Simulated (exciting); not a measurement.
# SrClF: the Cl K edge from the Bethe–Salpeter equation

Wanted: the near-edge spectrum and the bound core excitons at the Cl K edge of SrClF.

Method: X-ray absorption, core-level Bethe-Salpeter equation, exchange and statically screened direct term, Tamm-Dancoff, all-electron LAPW+lo LDA, in exciting sodium.

**1. The starting structure**

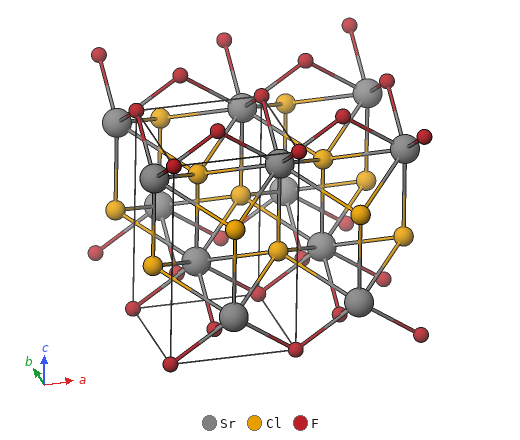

The starting structure, seen slightly off an axis (strontium grey, chlorine orange, fluorine red). 2×2×1 cells are drawn. Some periodic images of atoms are drawn too.

Structure file:

```xyz
6
Lattice="4.1259 0.0000 0.0000 0.0000 4.1259 0.0000 0.0000 0.0000 6.9579" Properties=species:S:1:pos:R:3 pbc="T T T"
Sr    0.0000    2.0629    5.5559
Sr    2.0629    0.0000    1.4020
Cl    0.0000    2.0629    2.4847
Cl    2.0629    0.0000    4.4732
F     2.0629    2.0629    0.0000
F     0.0000    0.0000    0.0000
```

Differences between curves are given as r.m.s. difference over r.m.s. height.

**2. The self-consistent potential**

The species files are the program's own, with muffin-tin radii set in the input.

Contents of input.xml:

```
<input>
  <title>SrClF</title>
  <structure speciespath="." autormt="false" epslat="1.0e-5">
    <crystal>
      <basevect>7.7968210162 0.0000000000 0.0000000000</basevect>
      <basevect>0.0000000000 7.7968210162 0.0000000000</basevect>
      <basevect>0.0000000000 0.0000000000 13.1485254001</basevect>
    </crystal>
    <species speciesfile="Sr.xml" rmt="2.464">
      <atom coord="0.0000000000 0.5000000000 0.7985000000"/>
      <atom coord="0.5000000000 0.0000000000 0.2015000000"/>
    </species>
    <species speciesfile="Cl.xml" rmt="2.300">
      <atom coord="0.0000000000 0.5000000000 0.3571000000"/>
      <atom coord="0.5000000000 0.0000000000 0.6429000000"/>
    </species>
    <species speciesfile="F.xml" rmt="2.108">
      <atom coord="0.5000000000 0.5000000000 0.0000000000"/>
      <atom coord="0.0000000000 0.0000000000 0.0000000000"/>
    </species>
  </structure>
  <groundstate do="fromscratch" xctype="LDA_PW" ngridk="4 4 2" rgkmax="7" gmaxvr="14" nempty="8" swidth="0.001" maxscl="100" epsengy="1e-5"/>
</input>
```

On the command line:

```sh
$ OMP_NUM_THREADS=1 mpirun -n 4 exciting
```

What it wrote:

```text
EXCITING SODIUM started
********************************************************************************
* Ground-state run starting from atomic densities                              *
********************************************************************************
+ Starting initialization                                                      +
 Lattice vectors (cartesian) :
      7.7968210162      0.0000000000      0.0000000000
      0.0000000000      7.7968210162      0.0000000000
      0.0000000000      0.0000000000     13.1485254001
 Reciprocal lattice vectors (cartesian) :
      0.8058650178      0.0000000000      0.0000000000
      0.0000000000      0.8058650178      0.0000000000
      0.0000000000      0.0000000000      0.4778623546
 Unit cell volume                           :     799.3043546121
 Brillouin zone volume                      :       0.3103326186
 Species :    1 (Sr)
     parameters loaded from                 :    Sr.xml
     name                                   :    strontium
     nuclear charge                         :     -38.00000000
     electronic charge                      :      38.00000000
     atomic mass                            :  159721.48900000
     muffin-tin radius                      :       2.46400000
     # of radial points in muffin-tin       :     400
     atomic positions (lattice) :
       1 :   0.00000000  0.00000000  0.00000000
       2 :   0.50000000  0.50000000  0.40300000
 Species :    2 (Cl)
     parameters loaded from                 :    Cl.xml
     name                                   :    chlorine
     nuclear charge                         :     -17.00000000
     electronic charge                      :      17.00000000
     atomic mass                            :   64626.31859000
     muffin-tin radius                      :       2.30000000
     # of radial points in muffin-tin       :     300
     atomic positions (lattice) :
       1 :   0.00000000  0.00000000  0.55860000
       2 :   0.50000000  0.50000000  0.84440000
 Species :    3 (F)
     parameters loaded from                 :    F.xml
     name                                   :    fluorine
     nuclear charge                         :      -9.00000000
     electronic charge                      :       9.00000000
     atomic mass                            :   34631.97043000
     muffin-tin radius                      :       2.10800000
     # of radial points in muffin-tin       :     250
     atomic positions (lattice) :
       1 :   0.50000000  0.00000000  0.20150000
       2 :   0.00000000  0.50000000  0.20150000
 Total number of atoms per unit cell        :       6
 Spin treatment                             :    spin-unpolarised
 Number of Bravais lattice symmetries       :      16
 Number of crystal symmetries               :      16
 k-point grid                               :       4    4    2
 Total number of k-points                   :      12
 k-point set is reduced with crystal symmetries
 R^MT_min * |G+k|_max (rgkmax)              :       7.00000000
 Species with R^MT_min                      :       3 (F)
 Maximum |G+k| for APW functions            :       3.32068311
 Maximum |G| for potential and density      :      14.00000000
 G-vector grid sizes                        :      36    36    60
 Total number of G-vectors                  :   37127
 Maximum angular momentum used for
     APW functions                          :       8
     computing H and O matrix elements      :       8
     potential and density                  :       8
     inner part of muffin-tin               :       2
 Total nuclear charge                       :    -128.00000000
 Total electronic charge                    :     128.00000000
 Total core charge                          :      80.00000000
 Total valence charge                       :      48.00000000
 Number of empty states                     :       8
 Total number of valence states             :      33
 Maximum Hamiltonian size                   :     546
 Maximum number of plane-waves              :     512
 Total number of local-orbitals             :      34
 Exchange-correlation type                  :       3
     Perdew-Wang, Phys. Rev. B 45, 13244 (1992)
 Smearing scheme                            :    Gaussian
 Smearing width                             :       0.00100000
 Using multisecant Broyden potential mixing
+ Ending initialization                                                        +
********************************************************************************
* Groundstate module started                                                   *
********************************************************************************
 Output level for this task is set to normal
+ Self-consistent loop started                                                 +
 Density and potential initialised from atomic data
+ SCF iteration number :    1                                                  +
 Total energy                               :     -7476.54207281
 _______________________________________________________________
 Fermi energy                               :         0.13853319
 Kinetic energy                             :      7661.98606173
 Coulomb energy                             :    -14861.44312778
 Exchange energy                            :      -266.12277978
 Correlation energy                         :       -10.96222697
 DOS at Fermi energy (states/Ha/cell)       :         0.00000000
 Electron charges :
     core                                   :        80.00000000
     core leakage                           :         0.00014796
     valence                                :        48.00000000
     interstitial                           :         5.88486592
     charge in muffin-tin spheres :
                  atom     1    Sr          :        35.67397921
                  atom     2    Sr          :        35.67397921
                  atom     3    Cl          :        15.98397893
                  atom     4    Cl          :        15.98397893
                  atom     5     F          :         9.39960890
                  atom     6     F          :         9.39960890
     total charge in muffin-tins            :       122.11513408
     total charge                           :       128.00000000
 Estimated fundamental gap                  :         0.20961936
        valence-band maximum at    1      0.0000  0.0000  0.0000
     conduction-band minimum at    1      0.0000  0.0000  0.0000
[... further iterations ...]
| Convergence targets achieved. Performing final SCF iteration                 +
 Total energy                               :     -7472.05735685
 _______________________________________________________________
 Fermi energy                               :         0.14747151
 Kinetic energy                             :      7663.41788174
 Coulomb energy                             :    -14858.88577101
 Exchange energy                            :      -265.64671551
 Correlation energy                         :       -10.94275208
 DOS at Fermi energy (states/Ha/cell)       :         0.00000000
 Electron charges :
     core                                   :        80.00000000
     core leakage                           :         0.00014652
     valence                                :        48.00000000
     interstitial                           :         6.27934766
     charge in muffin-tin spheres :
                  atom     1    Sr          :        35.74804502
                  atom     2    Sr          :        35.74804502
                  atom     3    Cl          :        15.92837633
                  atom     4    Cl          :        15.92837633
                  atom     5     F          :         9.18390482
                  atom     6     F          :         9.18390482
     total charge in muffin-tins            :       121.72065234
     total charge                           :       128.00000000
 Estimated fundamental gap                  :         0.20654011
        valence-band maximum at    1      0.0000  0.0000  0.0000
     conduction-band minimum at    1      0.0000  0.0000  0.0000
+ Self-consistent loop stopped                                                 +
 STATE.OUT is written
********************************************************************************
* Groundstate module stopped                                                   *
********************************************************************************
 Total time spent (seconds)                 :        41.80
| EXCITING SODIUM stopped                                                      =
```

Wall time 44 s (4 MPI ranks of Arm Neoverse V1, shared host).

The mesh shows a gap of 5.62 eV. Core levels (Dirac, from the valence top):

| atom | level | energy (eV) |
| --- | --- | --- |
| Cl | 1s1/2 | -2732.4 |
| Cl | 2s1/2 | -242.5 |
| Cl | 2p1/2 | -183.5 |
| Cl | 2p3/2 | -181.8 |

**3. A richer basis for the empty states**

Each species file gets more local orbitals, built from u and its energy derivative at 0.15 Ha and u at 0.9 Ha.

input.xml is that of step 2.

Contents of SPECIES.xml, added lines:

```
<lo l="L">  <!-- L = 0, 1, 2 -->
  <wf matchingOrder="0" trialEnergy="0.1500" searchE="false"/>
  <wf matchingOrder="1" trialEnergy="0.1500" searchE="false"/>
  <wf matchingOrder="0" trialEnergy="0.9000" searchE="false"/>
</lo>
```

On the command line:

```sh
$ OMP_NUM_THREADS=1 mpirun -n 4 exciting
```

What it wrote:

```text
EXCITING SODIUM started
********************************************************************************
* Ground-state run starting from atomic densities                              *
********************************************************************************
+ Starting initialization                                                      +
[... lattice and species ...]
 Spin treatment                             :    spin-unpolarised
 Number of Bravais lattice symmetries       :      16
[...]
valence-band maximum at    1      0.0000  0.0000  0.0000
     conduction-band minimum at    1      0.0000  0.0000  0.0000
+ Self-consistent loop stopped                                                 +
 STATE.OUT is written
********************************************************************************
* Groundstate module stopped                                                   *
********************************************************************************
 Total time spent (seconds)                 :        46.74
| EXCITING SODIUM stopped                                                      =
[key lines of the parts left out:]
Total energy                               :     -7472.05920377
Fermi energy                               :         0.14781208
```

It took 48 s on 4 MPI ranks.

Against the first ground state the total energy moves by -8 meV an atom and the gap by -0.01 eV.

(Continued in part 2 of 3.)

[Banner, clock and machine lines of the logs are left out without a mark of their own.]

[Logs are printed without paths, hosts, clocks, repeated set-up lines and the standing remarks that a program may print on its own settings, such as how far it seeks lower states.]

[Hosts, paths, dates, database ids (printed as entryN), source tags and the programs' standing remarks are cut or masked in the printed files.]
